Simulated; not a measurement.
Single-point calculation of Ni$_{3}$Ge

Ni$_{3}$Ge (interface cell, 16 atoms in the cell), computed with DFT PBE, scalar-relativistic, plane waves, PAW, no spin polarisation.

The structure derives from a Materials Project entry. It belongs to a series of runs on one base structure; here: antiphase boundary on (0 0 1), shift by [0.5, 0.5, 0] of the cube, relaxed, on a denser mesh. Figures and captions count atoms from 1; the log counts them from 0 in places.

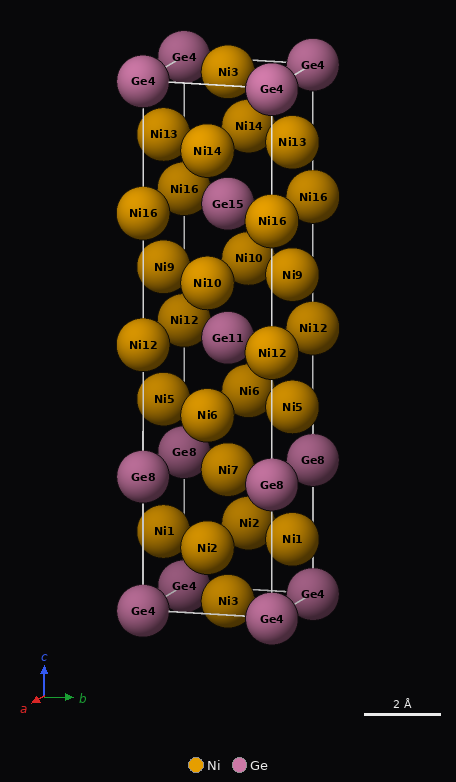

Fig. 1: The structure (spheres-only view of the cell of the calculation, seen slightly off an axis; atoms are numbered from 1 in the order of the input). An atom can appear more than once, as a periodic image.

## Key numbers

- outcome: converged
- electrons treated: 272
- free energy: −87260.3847 eV
- Fermi energy: 17.938 eV
- gap on the k-point mesh: none (metallic)
- largest force (length of the vector): 0.005 eV/Å
- hardware: 4 threads of Intel Xeon (Sapphire Rapids), 32 GiB of memory available, shared host
- wall time: 98 s (CPU time 6.4 min)
- peak memory: 3.7 GiB

The run has no spin polarisation, so a magnetic state may lie lower.

## The input
```yaml
crystal:
  lattice:
    - [3.5779172057, 0.0, 0.0]
    - [0.0, 3.5779172057, 0.0]
    - [0.0, 0.0, 14.2658641681]
  atoms:
    - { symbol: Ni, position: [0.5, 0.0, 0.125] }
    - { symbol: Ni, position: [0.0, 0.5, 0.125] }
    - { symbol: Ni, position: [0.5, 0.5, 0.0006859828] }
    - { symbol: Ge, position: [0.0, 0.0, -0.0016405126] }
    - { symbol: Ni, position: [0.5, 0.0, 0.375] }
    - { symbol: Ni, position: [0.0, 0.5, 0.375] }
    - { symbol: Ni, position: [0.5, 0.5, 0.2493140172] }
    - { symbol: Ge, position: [0.0, 0.0, 0.2516405126] }
    - { symbol: Ni, position: [0.5, 0.0, 0.625] }
    - { symbol: Ni, position: [0.0, 0.5, 0.625] }
    - { symbol: Ge, position: [0.5, 0.5, 0.4983594874] }
    - { symbol: Ni, position: [0.0, 0.0, 0.5006859828] }
    - { symbol: Ni, position: [0.5, 0.0, 0.875] }
    - { symbol: Ni, position: [0.0, 0.5, 0.875] }
    - { symbol: Ge, position: [0.5, 0.5, 0.7516405126] }
    - { symbol: Ni, position: [0.0, 0.0, 0.7493140172] }
basis:
  ecutwfc: 420
kpoints:
  mp_grid: { grid: [16, 16, 6] }
hamiltonian:
  xc: pbe
scf:
  occupations: { method: gaussian, width: 0.1 }
output:
  forces: true
  stress: true
  eigenvalues: true
  write_density: true
  write_potential: true
  elf: true
  volumetric_format: npy
```

Launched with:
```bash
dft run input.yaml --threads 4 --pin off --max-ram 11264MiB --backend cpu --events-out ev --progress --plain --runs-dir out
```

## Log
```
Engine: dft, x86_64-unknown-linux-gnu
Pseudopotentials: kind: paw
Pseudopotential: Ni, paw, valence charge 18, recommended cutoff 420 eV (normal), Ni.paw
Pseudopotential: Ge, paw, valence charge 14, recommended cutoff 420 eV (normal), Ge.paw
Functional definition: PBE
  parameter kappa = 0.804
  parameter beta = 0.06672455060314922
  exchange = pbe_x(kappa = kappa, mu = beta*pi^2/3)
  correlation = pbe_c(beta = beta)
Crystal: 16 atoms, lattice volume = 182.624 Å³
Basis set: ecut = 420 eV, 3579 PW (Γ), exchange–correlation on 48×48×192 points (8 copies of the dense FFT grid, shifted against one another)
Bands: 164, of which v1, the nominal top of the filled ones, is band 136 counted from 1 (135 counted from 0)
Symmetry: 32 space group operations
Space group: I4/mmm (ITA 139), of the structure as read, at distance tolerance 5.7e-5 Å
k-points: 180 of 1536
Non-local potential: Ni, projectors of the file, l = 0: 3, l = 1: 2, l = 2: 3, l = 3: 1
Non-local potential: Ge, projectors of the file, l = 0: 2, l = 1: 2, l = 2: 3, l = 3: 1
PAW form: soft (Blöchl's): semilocal exchange-correlation on the pseudo side does not see the compensation charge
PAW one-centre angular grid: Ni, 590 points (default); XC on 64 Gauss nodes
PAW one-centre angular grid: Ge, 590 points (default); XC on 64 Gauss nodes
Initial density: superposition of atomic densities (neutral atoms: chi_scale 0, normalization atom), corrected by the library's trained network
Initial wavefunctions: pseudopotential atomic-orbital guess
Functional: x = pbe(κ = 0.804, μ = 0.2195149727645171), c = pbe(β = 0.06672455060314922)
SCF iter   1: F=—  HF=-87260.398833 eV  |F-HF|=—  |Δ(HF+E_count)|=         —  Δρ=1.04e-2  dr2=1.49e-1  ethr=1.77e-3  ⟨swp⟩=4.8  Hψ=87588  notcnv=0  defer=2137
preconditioner: auto → Kerker (q_TF=auto, 2.916 Å⁻¹)  [metal: Δε(μ)=0.001 eV  Ē_g=12.947 eV  σ=0.100 eV  W_gap=0.00  n_scr=84 (ndim 8)  ℏωp=36.5 eV  f_vac=0.000  D(μ)=17.98/eV (n_scr^D=246)]
SCF iter   2: F=—  HF=-87260.388960 eV  |F-HF|=—  |Δ(HF+E_count)|=   9.87e-3  Δρ=4.22e-3  dr2=3.72e-2  ethr=5.48e-5  ⟨swp⟩=1.9  Hψ=36130  notcnv=0  defer=2234
SCF iter   3: F=—  HF=-87260.385774 eV  |F-HF|=—  |Δ(HF+E_count)|=   3.19e-3  Δρ=1.20e-3  dr2=5.83e-3  ethr=1.37e-5  ⟨swp⟩=1.0  Hψ=26119  notcnv=0  defer=2234
SCF iter   4: F=—  HF=-87260.385223 eV  |F-HF|=—  |Δ(HF+E_count)|=   5.51e-4  Δρ=3.47e-4  dr2=6.66e-4  ethr=2.14e-6  ⟨swp⟩=1.9  Hψ=32838  notcnv=0  defer=2234
SCF iter   5: F=—  HF=-87260.385133 eV  |F-HF|=—  |Δ(HF+E_count)|=   9.05e-5  Δρ=1.46e-4  dr2=4.40e-5  ethr=2.45e-7  ⟨swp⟩=2.2  Hψ=42595  notcnv=0  defer=2234
SCF iter   6: F=—  HF=-87260.384716 eV  |F-HF|=—  |Δ(HF+E_count)|=   4.17e-4  Δρ=7.56e-5  dr2=1.38e-5  ethr=1.62e-8  ⟨swp⟩=2.0  Hψ=44468  notcnv=0  defer=2234
SCF iter   7: F=—  HF=-87260.384714 eV  |F-HF|=—  |Δ(HF+E_count)|=   1.90e-6  Δρ=2.42e-5  dr2=2.20e-6  ethr=5.08e-9  ⟨swp⟩=2.0  Hψ=30079  notcnv=0  defer=2234
SCF iter   8: F=—  HF=-87260.384714 eV  |F-HF|=—  |Δ(HF+E_count)|=   1.62e-7  Δρ=1.02e-5  dr2=1.72e-7  ethr=8.10e-10  ⟨swp⟩=2.0  Hψ=39330  notcnv=0  defer=2234
SCF iter   9: F=-87260.384714 eV  HF=-87260.384714 eV  |F-HF|=3.11e-8  |Δ(HF+E_count)|=   5.00e-8  Δρ=2.95e-6  dr2=3.47e-8  ethr=3.68e-11  ⟨swp⟩=12.5  Hψ=208155  notcnv=0
SCF 1 converged in 9 iterations: F = -87260.384714 eV  dr2 = 3.47e-8
  greatest PAW one-centre occupation: 1.001 electrons in one spin orbital (limit 2), on the Ni atom at site 15 (counted from 0), in its partial waves of l = 1
SCF converged after 9 iterations
Free energy (F): -87260.384714 eV
Harris-Foulkes:  -87260.384714 eV  (|F-HF|=3.11e-8)
Internal energy: -87260.289075 eV  (E = F + TS)
E sigma→0 (E₀):  -87260.336894 eV
Entropy (-TS):   -0.095639 eV (-5.977 meV/atom)
Fermi energy:    17.938143 eV
--- Per-component energies (eV) ---
  E_band       = -3521.671137
  E_kinetic    = 3863.122282
  E_local      = -49558.540918  (includes V_loc(G=0)·N_el)
  E_nonlocal   = 9343.377999
  E_hartree    = 21020.612291
  E_xc         = -1325.409427
  E_vxc        = -1578.956171  (∫ρ·V_xc dr)
  E_paw        = -27678.601772  (= ΣΔE_a)
  E_vpaw       = -7631.915018  (= ΣTr[D̂ρ^β])
  E_aug_tail   = 0.006575  (compensation charges beyond the density's cutoff)
  E_ewald      = -42924.856104
  E_smearing   = -0.095639  (= −TS)
  E_closure    = -0.000000  (closes the sum)
  Σ components = -87260.384714   (vs F -87260.384714, Δ=0.00e0)
--- Forces (eV/Å), atoms counted from 1 ---
  atom   1  Ni     0.00000000     0.00000000     0.00000000
  atom   2  Ni    -0.00000000    -0.00000000     0.00000000
  atom   3  Ni     0.00000000     0.00000000     0.00468841
  atom   4  Ge     0.00000000    -0.00000000    -0.00431366
  atom   5  Ni     0.00000000     0.00000000     0.00000000
  atom   6  Ni    -0.00000000     0.00000000     0.00000000
  atom   7  Ni     0.00000000     0.00000000    -0.00468841
  atom   8  Ge     0.00000000    -0.00000000     0.00431366
  atom   9  Ni    -0.00000000    -0.00000000    -0.00000000
  atom  10  Ni     0.00000000     0.00000000     0.00000000
  atom  11  Ge     0.00000000    -0.00000000    -0.00431366
  atom  12  Ni     0.00000000     0.00000000     0.00468841
  atom  13  Ni    -0.00000000     0.00000000    -0.00000000
  atom  14  Ni     0.00000000     0.00000000    -0.00000000
  atom  15  Ge     0.00000000    -0.00000000     0.00431366
  atom  16  Ni     0.00000000     0.00000000    -0.00468841
  max |Σ_I F_I| component: 3.74e-18 eV/Å
--- Stress (GPa, compression-positive) ---
        1.667963       0.000000       0.000000
        0.000000       1.667963       0.000000
        0.000000       0.000000      -0.010140
  P = ⅓ Tr σ = 1.1086 GPa (11.086 kbar)
--- Band table (eV; the first three rows and the last of 180) ---
  k-point 0: bands = ["-85.1575", "-85.1575", "-85.1387", "-85.1387", "-85.0863", "-85.0863", "-85.0670", "-85.0670", "-85.0033", "-85.0028", "-85.0022", "-85.0017", "-45.6505", "-45.6503", "-45.6254", "-45.6254", "-45.5744", "-45.5744", "-45.5736", "-45.5736", "-45.5567", "-45.5561", "-45.5449", "-45.5449", "-45.5436", "-45.5436", "-45.5290", "-45.5290", "-45.4918", "-45.4918", "-45.4908", "-45.4908", "-45.4673", "-45.4673", "-45.4611", "-45.4611", "-45.4594", "-45.4594", "-45.4547", "-45.4547",
      "-45.3703", "-45.3703", "-45.3702", "-45.3702", "-45.3180", "-45.3120", "-45.3083", "-45.3027", "-6.7732", "-6.7715", "-6.7713", "-6.7696", "-6.7606", "-6.7602", "-6.7601", "-6.7596", "-6.7584", "-6.7582", "-6.7563", "-6.7563", "-6.7562", "-6.7562", "-6.7562", "-6.7562", "-6.7561", "-6.7561", "-6.7481", "-6.7480", "5.6616", "6.2996", "6.3043", "7.3667", "10.3819", "12.0538", "12.3523", "13.5010", "13.7540", "13.8420", "14.2949", "14.2964",
      "14.3078", "14.3119", "14.3119", "14.4758", "14.4758", "14.5591", "14.5591", "14.6895", "14.7250", "14.7250", "14.7379", "14.7450", "14.8136", "14.8737", "15.0414", "15.4041", "15.7982", "15.7982", "15.8743", "15.8743", "16.0592", "16.0854", "16.2039", "16.2201", "16.2214", "16.2214", "16.4112", "16.4314", "16.5687", "16.5687", "16.5950", "16.6072", "16.6072", "16.6163", "16.6163", "16.8067", "16.8093", "16.9709", "17.1488", "17.1488",
      "17.2353", "17.2643", "17.2658", "17.2658", "17.2762", "17.2859", "17.3375", "17.3608", "17.3948", "17.3990", "17.4794", "17.6401", "17.8005", "17.8005", "17.9116", "17.9116", "17.9733", "17.9733", "19.3160", "19.3160", "19.4418", "19.4418", "21.3061", "21.3271", "21.3271", "22.0262", "22.4597", "22.4655", "23.5932", "23.5932", "24.5151", "24.5240", "24.5579", "24.5592", "24.7390", "25.0885", "26.0310", "26.0310", "26.0733", "26.2684",
      "26.2684", "26.4927", "26.7022", "27.6975"]
  k-point 1: bands = ["-85.1575", "-85.1575", "-85.1387", "-85.1387", "-85.0863", "-85.0863", "-85.0670", "-85.0670", "-85.0033", "-85.0029", "-85.0022", "-85.0017", "-45.6505", "-45.6503", "-45.6254", "-45.6254", "-45.5744", "-45.5744", "-45.5736", "-45.5736", "-45.5567", "-45.5562", "-45.5448", "-45.5448", "-45.5437", "-45.5437", "-45.5290", "-45.5290", "-45.4917", "-45.4917", "-45.4908", "-45.4908", "-45.4670", "-45.4670", "-45.4621", "-45.4621", "-45.4585", "-45.4585", "-45.4549", "-45.4549",
      "-45.3703", "-45.3703", "-45.3702", "-45.3702", "-45.3177", "-45.3128", "-45.3075", "-45.3029", "-6.7731", "-6.7719", "-6.7709", "-6.7696", "-6.7606", "-6.7603", "-6.7600", "-6.7596", "-6.7584", "-6.7582", "-6.7563", "-6.7563", "-6.7562", "-6.7562", "-6.7561", "-6.7561", "-6.7561", "-6.7561", "-6.7481", "-6.7480", "5.6803", "6.1140", "6.5131", "7.3122", "10.4616", "11.7752", "12.5915", "13.4257", "13.8251", "13.8741", "14.2689", "14.2815",
      "14.3098", "14.3185", "14.3185", "14.4504", "14.4504", "14.5846", "14.5846", "14.6142", "14.6941", "14.7182", "14.7182", "14.7920", "14.8809", "14.8980", "15.0336", "15.3728", "15.8061", "15.8061", "15.8752", "15.8752", "16.0558", "16.0648", "16.2125", "16.2157", "16.2157", "16.2834", "16.3696", "16.4638", "16.4638", "16.4702", "16.5896", "16.6410", "16.6410", "16.7168", "16.7168", "16.7885", "16.8322", "16.9798", "17.1352", "17.1352",
      "17.1919", "17.2056", "17.2056", "17.2281", "17.2835", "17.2969", "17.3193", "17.3599", "17.3953", "17.3992", "17.4964", "17.6329", "17.8915", "17.8915", "17.9116", "17.9116", "17.9733", "17.9733", "19.0090", "19.0090", "19.7688", "19.7688", "21.2116", "21.2116", "21.3743", "21.9962", "22.4567", "22.4632", "23.7271", "23.7271", "24.5158", "24.5234", "24.5581", "24.5594", "24.7936", "25.1110", "25.5802", "25.5802", "25.9389", "26.2905",
      "26.7132", "26.7132", "26.8813", "27.7398"]
  k-point 2: bands = ["-85.1575", "-85.1575", "-85.1387", "-85.1387", "-85.0863", "-85.0863", "-85.0670", "-85.0670", "-85.0032", "-85.0030", "-85.0020", "-85.0018", "-45.6505", "-45.6503", "-45.6254", "-45.6254", "-45.5742", "-45.5742", "-45.5738", "-45.5738", "-45.5566", "-45.5563", "-45.5446", "-45.5446", "-45.5439", "-45.5439", "-45.5290", "-45.5290", "-45.4915", "-45.4915", "-45.4910", "-45.4910", "-45.4662", "-45.4662", "-45.4636", "-45.4636", "-45.4572", "-45.4572", "-45.4554", "-45.4554",
      "-45.3703", "-45.3703", "-45.3702", "-45.3702", "-45.3170", "-45.3143", "-45.3060", "-45.3036", "-6.7730", "-6.7723", "-6.7705", "-6.7698", "-6.7606", "-6.7604", "-6.7599", "-6.7597", "-6.7583", "-6.7582", "-6.7563", "-6.7563", "-6.7563", "-6.7563", "-6.7561", "-6.7561", "-6.7561", "-6.7561", "-6.7481", "-6.7480", "5.7360", "5.9548", "6.7384", "7.1658", "10.6821", "11.3810", "12.8753", "13.2809", "13.9500", "13.9615", "14.1974", "14.2069",
      "14.3378", "14.3378", "14.3497", "14.4079", "14.4079", "14.5042", "14.6272", "14.6272", "14.6983", "14.6983", "14.7078", "14.7589", "14.9387", "15.0116", "15.0255", "15.2871", "15.8271", "15.8271", "15.8710", "15.8710", "16.0450", "16.0478", "16.2205", "16.2205", "16.2370", "16.3199", "16.3506", "16.3506", "16.4207", "16.5123", "16.5734", "16.7161", "16.7227", "16.7227", "16.8068", "16.8068", "16.9005", "17.0083", "17.0959", "17.0987",
      "17.0987", "17.1014", "17.1014", "17.1561", "17.2647", "17.2770", "17.3418", "17.3570", "17.3965", "17.3990", "17.5359", "17.6117", "17.9116", "17.9116", "17.9733", "17.9733", "18.1000", "18.1000", "18.6730", "18.6730", "20.1627", "20.1627", "20.9244", "20.9244", "21.5441", "21.9012", "22.4522", "22.4576", "24.0683", "24.0683", "24.5174", "24.5218", "24.5583", "24.5591", "24.9502", "25.0397", "25.0397", "25.1616", "25.7350", "25.9005",
      "27.2216", "27.2330", "27.2330", "27.8648"]
  k-point 179: bands = ["-85.1478", "-85.1478", "-85.1478", "-85.1478", "-85.0760", "-85.0760", "-85.0760", "-85.0760", "-85.0033", "-85.0033", "-85.0033", "-85.0033", "-45.6434", "-45.6434", "-45.6434", "-45.6434", "-45.5829", "-45.5829", "-45.5828", "-45.5828", "-45.5824", "-45.5824", "-45.5552", "-45.5552", "-45.5552", "-45.5552", "-45.4748", "-45.4748", "-45.4696", "-45.4696", "-45.4696", "-45.4696", "-45.4669", "-45.4669", "-45.4656", "-45.4656", "-45.4656", "-45.4656", "-45.4468", "-45.4468",
      "-45.4468", "-45.4468", "-45.3411", "-45.3411", "-45.3118", "-45.3118", "-45.2926", "-45.2926", "-6.7719", "-6.7719", "-6.7718", "-6.7718", "-6.7647", "-6.7647", "-6.7647", "-6.7647", "-6.7584", "-6.7584", "-6.7584", "-6.7584", "-6.7452", "-6.7452", "-6.7392", "-6.7392", "-6.7384", "-6.7384", "-6.7363", "-6.7363", "8.8231", "8.8231", "8.9879", "8.9879", "12.0540", "12.0540", "12.0540", "12.0540", "13.2667", "13.2667", "13.2667", "13.2667",
      "14.0242", "14.0242", "14.1181", "14.1181", "14.2503", "14.2503", "14.2882", "14.2882", "14.7424", "14.7424", "14.7424", "14.7424", "15.2894", "15.2894", "15.2894", "15.2894", "15.5261", "15.5261", "15.8606", "15.8606", "15.8606", "15.8606", "15.9703", "15.9703", "16.0012", "16.0012", "16.0012", "16.0012", "16.2401", "16.2401", "16.2516", "16.2516", "16.6437", "16.6437", "16.6437", "16.6437", "16.7215", "16.7215", "16.7965", "16.7965",
      "16.7965", "16.7965", "16.8615", "16.8615", "16.9220", "16.9220", "16.9959", "16.9959", "17.0641", "17.0641", "17.1164", "17.1164", "17.1844", "17.1844", "17.6236", "17.6236", "17.8232", "17.8232", "17.8232", "17.8232", "18.4000", "18.4000", "18.4000", "18.4000", "19.3907", "19.3907", "21.0010", "21.0010", "22.2105", "22.2105", "22.2105", "22.2105", "23.7518", "23.7518", "24.2339", "24.2339", "24.7975", "24.7975", "24.7975", "24.7975",
      "29.0614", "29.0614", "29.3335", "29.3335"]
```

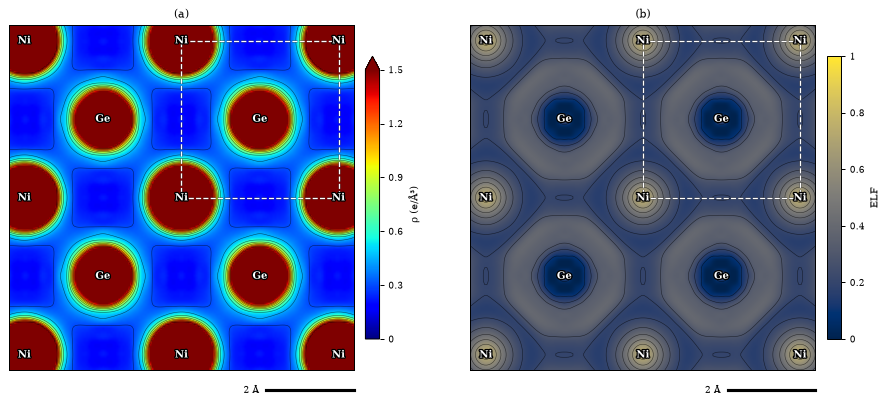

Fig. 2: (a) valence pseudo-density; (b) ELF on the (001) plane of the calculation cell. Ni–Ge (2.53 Å): ρ is about 0.34 e/Å³ halfway; the ELF is about 0.35 at the midpoint (nearly free electrons, as in a simple metal). Away from the nuclei the density in this plane falls to 0.16 e/Å³ at its lowest. The strong features right at Ni lie inside the PAW spheres (semicore, d or f shells) and say nothing about bonding. Core electrons are frozen (PAW), so the fields are smoothed inside the atomic spheres.

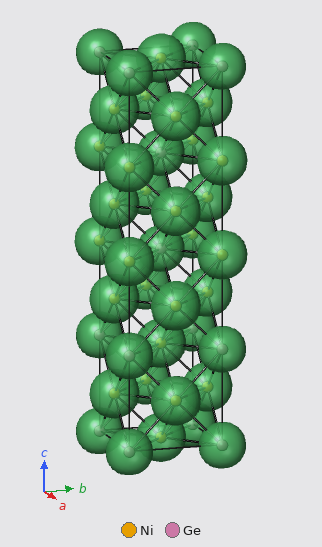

Fig. 3: Isosurface of the valence electron density at 0.6 e/Å³ (green), seen slightly off an axis. Sticks mark near contacts. The outline is the calculation cell. At this value the density breaks into separate islands; it holds about 85 % of the electrons treated as valence (semicore included). It is pinched off along the Ni–Ge (2.51 Å) and Ni–Ni (2.52 Å) contacts. On the grid the lowest density along these lines, outside the cores, is 0.35 e/Å³ (Ni–Ge, 2.51 Å) and 0.31 e/Å³ (Ni–Ni, 2.52 Å).
